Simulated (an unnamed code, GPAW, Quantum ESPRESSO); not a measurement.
# Simulated XPS, UPS and emission spectra of Li2O

Wanted: projected DOS of Li2O, weighted into photoemission and X-ray emission spectra, at several levels of theory.

Method: DFT, PBE, plane-wave PAW, default files, scalar-relativistic, in the first sound run; inputs show where later runs differ, in the unnamed code, Quantum ESPRESSO 7.5 and GPAW 26.7.0.

## 1. Set-up

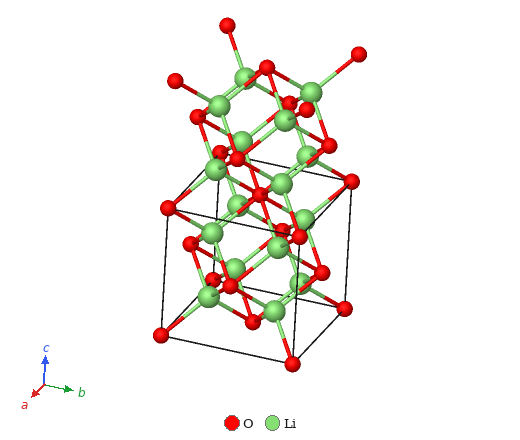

The starting structure, seen from a free direction (oxygen red, lithium green). 1×1×2 cells are drawn. This picture shows the conventional cell, with its axes. Some periodic images of atoms are drawn too.

## 2. Self-consistent run, DOS and bands

The base run gives the projected DOS, from which the spectra are built. The DOS is taken on a denser mesh than the density.

The input, input.yaml:

```yaml
crystal:
  lattice:
    - [0.0, 2.305, 2.305]
    - [2.305, 0.0, 2.305]
    - [2.305, 2.305, 0.0]
  atoms:
    - { symbol: O, position: [0.0, 0.0, 0.0] }
    - { symbol: Li, position: [0.75, 0.75, 0.75] }
    - { symbol: Li, position: [0.25, 0.25, 0.25] }
kpoints:
  mp_grid: { grid: [10, 10, 10] }
  band_path:
    path:
      - [[0.0, 0.0, 0.0], [0.5, 0.0, 0.5], [0.625, 0.25, 0.625]]
      - [[0.375, 0.375, 0.75], [0.0, 0.0, 0.0], [0.5, 0.5, 0.5], [0.5, 0.25, 0.75], [0.5, 0.0, 0.5]]
    npoints: 15
scf:
  occupations: { method: fermi_dirac, width: 0.02 }
  n_extra_bands: 10
hamiltonian:
  xc: pbe
  pseudopotentials: { kind: paw }
output:
  forces: true
  stress: true
  dos:
    projected: true
    de: 0.05
    e_range: [-28, 12]
    nscf_kmesh: { grid: [18, 18, 18] }
  fatbands: true
  write_density: true
  write_potential: true
  elf: true
  volumetric_format: npy
```

Command:

```sh
$ dft run input.yaml --threads 4 --pin off --max-ram 8192MiB --backend cpu --events-out ev --progress --plain --runs-dir out
```

Numbers of over 12 decimals in the logs are rounded to 6 here.

Log:

```text
scf.n_extra_bands = 10 over 6 filled bands (N_el = 12.0): the run solves 16 bands
Engine: dft, aarch64-unknown-linux-gnu
Pseudopotentials: kind: paw
Pseudopotential: O, paw, valence charge 6, recommended cutoff 420 eV (normal), O.paw
Pseudopotential: Li, paw, valence charge 3, recommended cutoff 420 eV (normal), Li.paw
Functional definition: PBE
  parameter kappa = 0.804
  parameter beta = 0.066725
  exchange = pbe_x(kappa = kappa, mu = beta*pi^2/3)
  correlation = pbe_c(beta = beta)
Crystal: 3 atoms, lattice volume = 24.493 Å³
Basis set: ecut = 420 eV, 531 PW (Γ), exchange–correlation on 48×48×48 points (8 copies of the dense FFT grid, shifted against one another)
Bands: 16, of which v1, the nominal top of the filled ones, is band 6 counted from 1 (5 counted from 0)
Symmetry: 48 space group operations
Space group: Fm-3m (ITA 225), of the structure as read, at distance tolerance 2.9e-5 Å
k-points: 47 of 1000
Non-local potential: O, projectors of the file, l = 0: 2, l = 1: 2, l = 2: 1
Non-local potential: Li, projectors of the file, l = 0: 3, l = 1: 2, l = 2: 1
PAW form: soft (Blöchl's): semilocal exchange-correlation on the pseudo side does not see the compensation charge
PAW one-centre angular grid: O, 110 points (default); XC on 64 Gauss nodes
PAW one-centre angular grid: Li, 110 points (default); XC on 64 Gauss nodes
Initial density: superposition of atomic densities (neutral atoms: chi_scale 0, normalization atom), corrected by the library's trained network
Initial wavefunctions: pseudopotential atomic-orbital guess
Functional: x = pbe(κ = 0.804, μ = 0.219515), c = pbe(β = 0.066725)
SCF iter   1: F=—  HF=-979.862034 eV  |F-HF|=—  |Δ(HF+E_count)|=         —  Δρ=4.92e-4  dr2=9.77e-6  ethr=1.77e-3  ⟨swp⟩=5.4  Hψ=3483  notcnv=0  defer=22
preconditioner: auto → none  [insulator: Δε(μ)=5.000 eV  Ē_g=22.676 eV  σ=0.020 eV  W_gap=1.00  n_scr=8 (ndim 8)  ℏωp=21.2 eV  f_vac=0.000  D(μ)=0.00/eV (n_scr^D=0)  ε∞_Penn≈1.9]
SCF iter   2: F=—  HF=-979.862076 eV  |F-HF|=—  |Δ(HF+E_count)|=   4.23e-5  Δρ=5.20e-4  dr2=5.00e-5  ethr=8.14e-8  ⟨swp⟩=2.7  Hψ=1399  notcnv=0  defer=193
SCF iter   3: F=—  HF=-979.862085 eV  |F-HF|=—  |Δ(HF+E_count)|=   9.05e-6  Δρ=2.81e-4  dr2=1.51e-5  ethr=8.14e-8  ⟨swp⟩=2.0  Hψ=679  notcnv=0  defer=193
iter 4 did not close the SCF: its close was put off for the readings that it lacked (scf_convergence_deferred on its scf_iter line)
SCF iter   4: F=-979.862093 eV  HF=-979.862093 eV  |F-HF|=3.15e-8  |Δ(HF+E_count)|=   7.28e-6  Δρ=1.95e-5  dr2=3.20e-8  ethr=8.14e-8  ⟨swp⟩=2.0  Hψ=719  notcnv=0  defer=193
iter 5 did not close the SCF: its close was put off for the readings that it lacked (scf_convergence_deferred on its scf_iter line)
SCF iter   5: F=-979.862093 eV  HF=-979.862093 eV  |F-HF|=1.23e-10  |Δ(HF+E_count)|=   3.31e-8  Δρ=9.95e-7  dr2=7.90e-11  ethr=2.67e-10  ⟨swp⟩=2.7  Hψ=725  notcnv=0  defer=193
SCF iter   6: F=-979.862093 eV  HF=-979.862093 eV  |F-HF|=6.82e-13  |Δ(HF+E_count)|=  1.35e-10  Δρ=8.37e-8  dr2=7.26e-13  ethr=1.00e-12  ⟨swp⟩=6.1  Hψ=3355  notcnv=0
SCF 1 converged in 6 iterations: F = -979.862093 eV  dr2 = 7.26e-13
  greatest PAW one-centre occupation: 1.000 electrons in one spin orbital (limit 2), on the Li atom at site 2 (counted from 0), in its partial waves of l = 0
NSCF: frozen V_eff on 92 k-points
NSCF: frozen V_eff on 195 k-points
SCF converged after 6 iterations
Free energy (F): -979.862093 eV
Harris-Foulkes:  -979.862093 eV  (|F-HF|=6.82e-13)
Internal energy: -979.862093 eV  (E = F + TS)
E sigma→0 (E₀):  -979.862093 eV
Fermi energy:    5.481385 eV
--- Per-component energies (eV) ---
  E_band       = -173.201126
  E_kinetic    = 222.819323
  E_local      = -566.641342  (includes V_loc(G=0)·N_el)
  E_nonlocal   = -18.067129
  E_hartree    = 187.352303
  E_xc         = -97.606382
  E_vxc        = -124.917179  (∫ρ·V_xc dr)
  E_paw        = -200.239975  (= ΣΔE_a)
  E_vpaw       = -61.102017  (= ΣTr[D̂ρ^β])
  E_aug_tail   = 0.002620  (compensation charges beyond the density's cutoff)
  E_ewald      = -507.481511
  E_smearing   = -0.000000  (= −TS)
  E_closure    = 0.000000  (closes the sum)
  Σ components = -979.862093   (vs F -979.862093, Δ=0.00e0)
--- Forces (eV/Å), atoms counted from 1 ---
  atom   1  O     -0.00000000     0.00000000    -0.00000000
  atom   2  Li    -0.00000000     0.00000000    -0.00000000
  atom   3  Li    -0.00000000     0.00000000     0.00000000
  max |Σ_I F_I| component: 5.55e-17 eV/Å
--- Stress (GPa, compression-positive) ---
        0.847779       0.000000      -0.000000
        0.000000       0.847779       0.000000
        0.000000      -0.000000       0.847779
  P = ⅓ Tr σ = 0.8478 GPa (8.478 kbar)
--- Band table (eV; the first three rows and the last of 47) ---
  k-point 0: bands = [... 2 lower, -12.4790, 2.9729, 2.9729, 2.9729, 8.2851, 14.9530, 14.9530, 14.9530, ... 6 higher]
  k-point 1: bands = [... 2 lower, -12.4596, 2.6321, 2.9262, 2.9262, 8.5603, 14.9731, 15.0995, 15.0995, ... 6 higher]
  k-point 2: bands = [... 2 lower, -12.4071, 1.8466, 2.8067, 2.8067, 9.2549, 14.9016, 15.3707, 15.3707, ... 6 higher]
  k-point 46: bands = [... 2 lower, -12.1987, 1.1796, 1.4454, 1.5116, 9.8622, 13.8328, 16.9706, 17.3395, ... 6 higher]
```

Wall time 2.2 s (4 threads of Arm Neoverse N1, shared host); peak memory 0.29 GiB; 7.5 s of CPU time.

This step gave:

```yaml
free_energy: -979.8621 eV
fermi_energy: 5.481 eV
symmetry_operations: 48
pressure: 0.8478 GPa
gap_on_the_k_mesh: 5.004 eV
zero_of_energy: valence-band maximum
share_of_occupied_states_in_no_projected_shell: 0.0187 of the occupied states in the window
gap_on_the_path: 5.004 eV
least_direct_gap_on_the_path: 5.312 eV
valence_top_on_path: 0 eV
```

The electronic bands at the labelled points (eV, zero at the valence-band maximum; v1 is the highest filled band, c1 the lowest empty one):

```tsv
point	v3	v2	v1	c1
Γ	0.00	0.00	0.00	5.31
X	-1.60	-1.39	-1.39	5.00
U	-2.02	-1.52	-1.09	6.58
jump to K	-2.02	-1.52	-1.09	6.58
Γ	0.00	0.00	0.00	5.31
L	-2.78	-0.45	-0.45	9.26
W	-1.83	-1.49	-1.49	7.21
X	-1.60	-1.39	-1.39	5.00
```

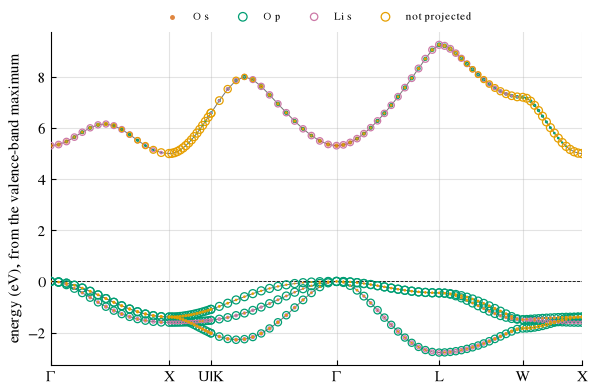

Electronic bands along the path; dots are coloured as in the legend, and their area grows with the weight.

The DOS has structure finer than the step of the table below, so its rows give means over 2.5 eV, whole bins alone (the curve runs from -16.9 to 14.5 eV). Peaks (eV: height): total -15.21: 14.0, -1.31: 3.61, 13.39: 2.36; O 2p -2.21: 1.81, -1.31: 3.30; Li 2s -15.31: 0.908, 7.69: 0.349, 10.39: 0.630, 13.59: 0.872; Li 2p* 7.19: 0.446, 10.49: 0.796, 12.39: 1.76, 13.39: 1.60; O 2s -15.21: 13.1.

* holds the states left over by the projection beside any projected weight of its own. The DOS by E, zero at the valence-band maximum; means over each step; values in states/eV/cell:

```tsv
E (eV)	total	O 2p	Li 2s	Li 2p*	O 2s
-15.0	0.800	5.5e-5	0.0862	0	0.711
-12.5	0	0	0	0	0
-10.0	0	0	0	0	0
-7.5	0	0	0	0	0
-5.0	0	0	0	0	0
-2.5	1.04	0.881	0.122	0.0253	0.00670
0.0	1.36	1.30	0.0303	0.0345	0.00250
2.5	0	0	0	0	0
5.0	0.144	0.00966	0.0527	0.0677	0.0143
7.5	0.644	0.0796	0.272	0.253	0.0404
10.0	0.434	0.00904	0.195	0.217	0.0127
12.5	1.55	0.0496	0.412	1.08	0.00427
```

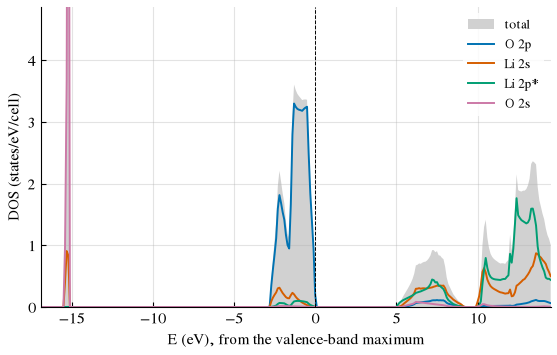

DOS, plotted against E. The peaks of deep states run off the scale.

Simulated valence spectra by photon energy, shown to 13 eV, since a deeper line would dwarf them at some energies; the 100 % can be that line's tail at the edge; this run's widths, added to any smearing of the DOS itself: Gaussian 0.2 eV, Lorentzian 0.05 eV plus 0.03 an eV of depth. The intensity by binding energy, zero at the valence-band maximum; values in % of the maximum within 13 eV:

```tsv
binding energy (eV)	21.2 eV	100 eV	150 eV	1486.7 eV	9251.7 eV
0	15.0	15.1	15.1	14.8	13.3
2	48.5	48.0	48.3	55.0	79.7
4	0.439	0.472	0.497	1.15	3.83
6	0.120	0.174	0.210	1.14	5.01
8	0.0567	0.146	0.203	1.72	7.99
10	0.0331	0.204	0.313	3.20	15.2
12	-	0.468	0.755	8.30	39.6
```

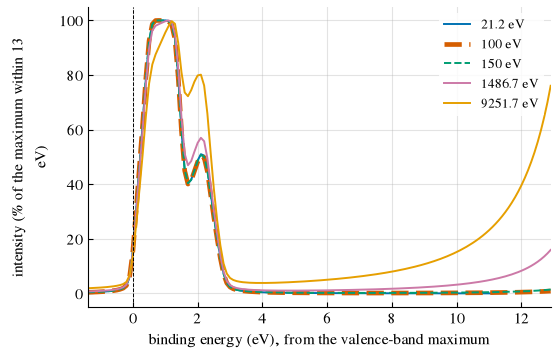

Intensity, plotted against binding energy.

Maxima picked by a test of local sharpness, so broad peaks and shoulders can be missing; peaks within 0.45 eV of a curve's cut are left out. Valence peaks, by row:

```tsv
photon energy (eV)	binding energy (eV)	height (% of the maximum within 13 eV)	main shell	its share (%)
21.2	2.13	51.33	O 2p	96.51
21.2	0.9801	100	O 2p	99.14
21.2	0.7801	99.95	O 2p	99.4
100	15.23	64.22	O 2s	99.16
100	2.13	50.69	O 2p	97.95
100	0.7301	100	O 2p	99.63
150	15.23	105.5	O 2s	99.43
150	2.13	50.98	O 2p	97.24
150	0.9301	99.98	O 2p	99.29
150	0.7301	100	O 2p	99.47
1487	15.23	1190	O 2s	99.86
1487	2.13	57.18	O 2p	81.69
1487	1.13	100	O 2p	92.99
9252	15.23	5684	O 2s	99.93
9252	2.08	80.43	O 2s	53.33
9252	1.23	100	O 2p	66
```

The intensity, O K has structure finer than the step of the table below, so its rows give means over 2 eV, whole bins alone (the curve runs from -16.9 to 1.39 eV). Peaks (eV: height): -0.9: 100.0.

Shapes are the site's partial DOS without matrix elements, which overweights lines from ligand s bands. Table of intensity, O K by emission energy less the core level's binding energy, zero at the valence-band maximum; means over each step:

```tsv
emission energy less the core level's binding energy (eV)	intensity, O K (% of the unpolarised maximum)
-14	0.0359
-12	0.0502
-10	0.0765
-8	0.132
-6	0.284
-4	1.31
-2	48.9
0	40.7
```

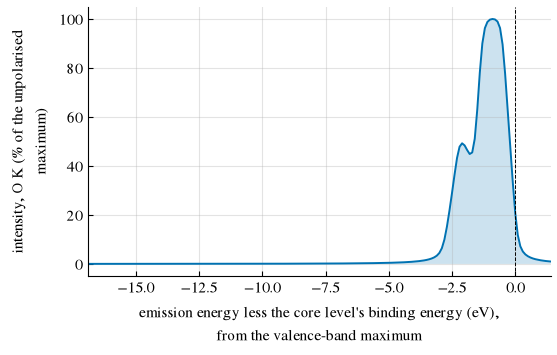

Intensity, O K against emission energy less the core level's binding energy.

Window up to 14.5 eV. Shell moments, by row:

```tsv
element	shell	occupied states an atom	centre of occupied part (eV)	rms width of occupied part (eV)	centre up to the window's top (eV)	rms width up to the window's top (eV)
O	2s	1.8	-15.06	1.533	-12.91	6.889
O	2p	5.446	-1.183	0.6587	-0.3424	3.143
Li	2s	0.2986	-6.663	6.498	8.025	7.645
Li	2p*	0.0747	-1.239	0.6268	11.19	3.26
```

Shapes are the site's partial DOS without matrix elements, which overweights lines from ligand s bands. Emission peaks, by row:

```tsv
line	energy (eV)	height (%)
O K	-2.08	49.25
O K	-0.8801	100
```

The broadened DOS, unweighted empty DOS has structure finer than the step of the table below, so its rows give means over 0.5 eV, whole bins alone (the curve runs from -0.955 to 13.8 eV). Peaks (eV: height): 7.34: 0.878, 10.54: 1.06, 13.44: 2.19.

Table of broadened DOS, unweighted empty DOS by E, zero at the valence-band maximum; means over each step:

```tsv
E (eV)	broadened DOS, unweighted empty DOS (states/eV/cell)
4.0	0
4.5	0.00105
5.0	0.0433
5.5	0.216
6.0	0.482
6.5	0.696
7.0	0.809
7.5	0.850
8.0	0.596
8.5	0.239
9.0	0.0646
9.5	0.0132
10.0	0.303
10.5	0.970
11.0	0.826
11.5	0.739
12.0	1.07
12.5	1.75
13.0	2.00
13.5	2.11
```

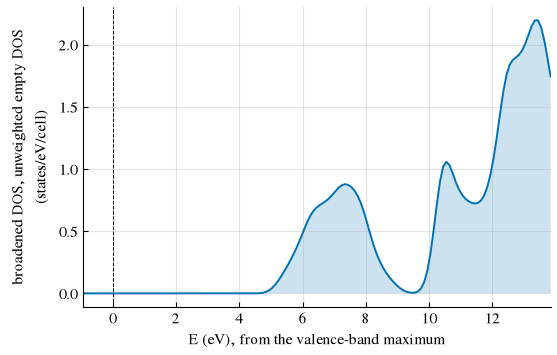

Broadened DOS, unweighted empty DOS, plotted against E.

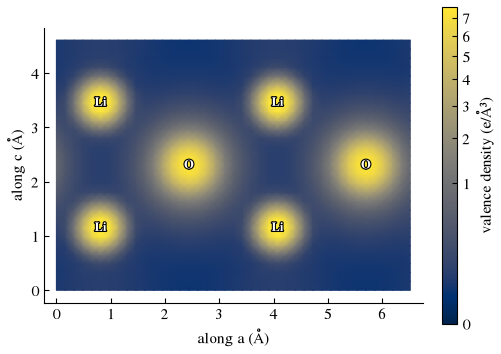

Valence density in the ac plane of a cell with a along [110], b along [-110] and c along [001] of the cube at fractional y = 0.000, with atoms of O and Li within 0.2 Å of it. It is the smooth field of the valence electrons, not physical close to the nuclei. The map starts off the cell's origin, so that atoms lie inside it. The colour scale is stretched toward low values.

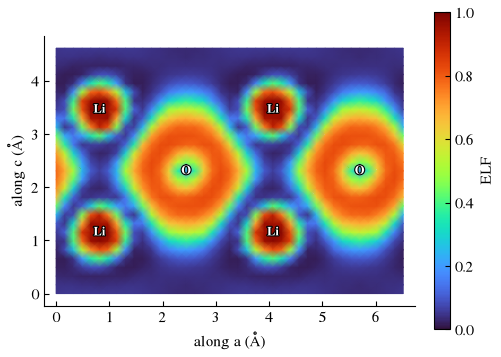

ELF in the ac plane of a cell with a along [110], b along [-110] and c along [001] of the cube at fractional y = 0.000, with atoms of O and Li within 0.2 Å of it. It is the smooth field of the valence electrons, not physical close to the nuclei. The map starts off the cell's origin, so that atoms lie inside it.

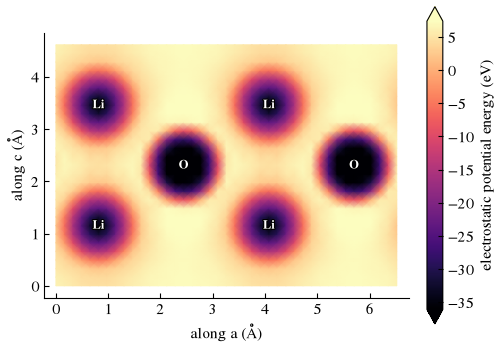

Electrostatic potential energy in the ac plane of a cell with a along [110], b along [-110] and c along [001] of the cube at fractional y = 0.000, with atoms of O and Li within 0.2 Å of it. With pseudopotentials it is smooth inside the atoms' cores, unlike the true potential. The map starts off the cell's origin, so that atoms lie inside it.

The spectra weight each projected shell by its atomic cross section (Dirac–Hartree–Slater) and angular factor, for unpolarised light with the analyser at 90° from the beam. Broadening, on top of any smearing of the DOS itself: a Gaussian of 0.2 eV and a Lorentzian of 0.05 eV plus 0.03 times the binding energy (full widths), Fermi edge at 77 K. Curves are cut 10 eV under the photon energy, above any shell that the free atom's threshold puts out of reach, or at the lower edge of the window: 11.2 eV at 21.2 eV, 16.9 eV at 100 eV, 16.9 eV at 150 eV, 16.9 eV at 1486.7 eV and 16.9 eV at 9251.7 eV. A star in tables and legends marks shells that hold the states left over by the projection (1.9 % of the filled ones), a stand-in for orbitals that the files don't project on. Dipole terms alone, which is rough above 3 keV; no background, satellites or final-state effects.

Share of each shell in the spectrum's area (%), by photon energy:

```tsv
shell	21.2 eV	100 eV	150 eV	1486.7 eV	9251.7 eV
O 2s	0.0	24.6	35.0	86.4	97.5
O 2p	98.4	74.8	64.5	13.3	2.3
```

Cross sections used, in Mb an electron:

```tsv
shell	21.2 eV	100 eV	150 eV	1486.7 eV	9251.7 eV
O 2s	-	0.26	0.15	9.4e-4	4.8e-6
O 2p	2.7	0.29	0.098	6.3e-5	5.3e-8
```

At this level the gap is 5.00 eV on the path.

## 3. With PBEsol

This step: DFT, PBEsol, plane-wave PAW, default files, scalar-relativistic (unnamed code).

The run is repeated with PBEsol on the same cell, to see how much the levels hang on the functional.

input.yaml: that of step 2 with these lines changed.

```diff
@@ -20,3 +20,3 @@
 hamiltonian:
-  xc: pbe
+  xc: pbesol
   pseudopotentials: { kind: paw }
@@ -31,5 +31 @@
   fatbands: true
-  write_density: true
-  write_potential: true
-  elf: true
-  volumetric_format: npy
```

Log:

```text
[...]
Crystal: 3 atoms, lattice volume = 24.493 Å³
Basis set: ecut = 420 eV, 531 PW (Γ), exchange–correlation on 48×48×48 points (8 copies of the dense FFT grid, shifted against one another)
Bands: 16, of which v1, the nominal top of the filled ones, is band 6 counted from 1 (5 counted from 0)
Symmetry: 48 space group operations
[...]
k-points: 47 of 1000
[...]
SCF iter   1: F=—  HF=-969.889370 eV  |F-HF|=—  |Δ(HF+E_count)|=         —  Δρ=1.31e-2  dr2=3.59e-2  ethr=1.77e-3  ⟨swp⟩=5.2  Hψ=3448  notcnv=0  defer=14
[...]
SCF iter   6: F=-969.878380 eV  HF=-969.878380 eV  |F-HF|=6.68e-11  |Δ(HF+E_count)|=   3.05e-9  Δρ=5.65e-7  dr2=4.21e-11  ethr=1.23e-11  ⟨swp⟩=4.4  Hψ=3075  notcnv=0
SCF 1 converged in 6 iterations: F = -969.878380 eV  dr2 = 4.21e-11
[...]
NSCF: frozen V_eff on 92 k-points
[...]
SCF converged after 6 iterations
Free energy (F): -969.878380 eV
[...]
Internal energy: -969.878380 eV  (E = F + TS)
E sigma→0 (E₀):  -969.878380 eV
Fermi energy:    5.281284 eV
[...]
--- Stress (GPa, compression-positive) ---
       -1.571592       0.000000       0.000000
        0.000000      -1.571592      -0.000000
        0.000000      -0.000000      -1.571592
  P = ⅓ Tr σ = -1.5716 GPa (-15.716 kbar)
--- Band table (eV; the first three rows and the last of 47) ---
  k-point 0: bands = [... 2 lower, -12.5030, 2.8527, 2.8527, 2.8527, 8.0534, 14.7136, 14.7136, 14.7136, ... 6 higher]
  k-point 1: bands = [... 2 lower, -12.4838, 2.5053, 2.8053, 2.8053, 8.3305, 14.7355, 14.8603, 14.8603, ... 6 higher]
  k-point 2: bands = [... 2 lower, -12.4317, 1.7072, 2.6839, 2.6839, 9.0265, 14.6676, 15.1301, 15.1301, ... 6 higher]
  k-point 46: bands = [... 2 lower, -12.2255, 1.0203, 1.3114, 1.3737, 9.6019, 13.5995, 16.7431, 17.1155, ... 6 higher]
```

Run time: 2.2 s. Hardware: 4 threads; peak memory 0.28 GiB.

This step gave:

```yaml
free_energy: -969.8784 eV
fermi_energy: 5.281 eV
pressure: -1.572 GPa
gap_on_the_k_mesh: 4.845 eV
share_of_occupied_states_in_no_projected_shell: 0.0193 of the occupied states in the window
gap_on_the_path: 4.845 eV
least_direct_gap_on_the_path: 5.201 eV
```

Electronic bands along the path, in eV, zero at the valence-band maximum; v1 is the highest filled band, c1 the lowest empty one:

```tsv
point	v3	v2	v1	c1
Γ	0.00	0.00	0.00	5.20
X	-1.61	-1.41	-1.41	4.84
U	-2.06	-1.53	-1.11	6.44
jump to K	-2.06	-1.53	-1.11	6.44
Γ	0.00	0.00	0.00	5.20
L	-2.82	-0.45	-0.45	9.13
W	-1.87	-1.51	-1.51	7.07
X	-1.61	-1.41	-1.41	4.84
```

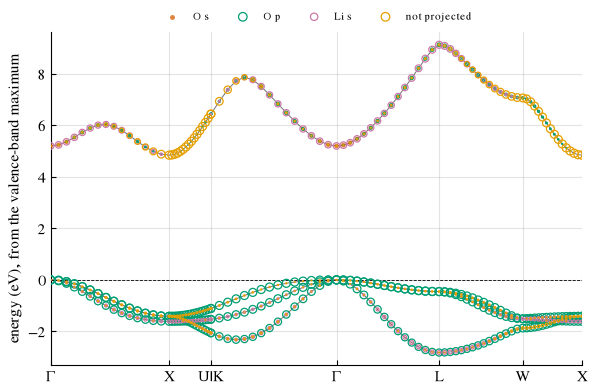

Electronic bands along the path; dots are coloured as in the legend, and their area grows with the weight.

The two runs compared:

```tsv
quantity	this run	base run	difference
gap on the path (eV)	4.8448	5.0043	-0.159
least direct gap on the path (eV)	5.2007	5.3122	-0.111
gap on the k-mesh (eV)	4.8448	5.0043	-0.159
```

One result that differs is the gap on the path, 4.84 eV against 5.00 eV.

At this level the gap is 4.84 eV on the path.

(Continued in part 2 of 9.)

[Logs are printed without paths, hosts, clocks, repeated set-up lines and the standing remarks that a program may print on its own settings, such as how far it seeks lower states.]

[Hosts, paths, dates, database ids (printed as entryN), source tags and the programs' standing remarks are cut or masked in the printed files.]

[Maps of the electrostatic potential energy from the unnamed code leave out the sawtooth potential of an applied field or a dipole correction, so their vacuum need not be flat; work functions include it.]

[Peak lists hold at most the 14 tallest peaks of each spectrum; further lines can be left out.]
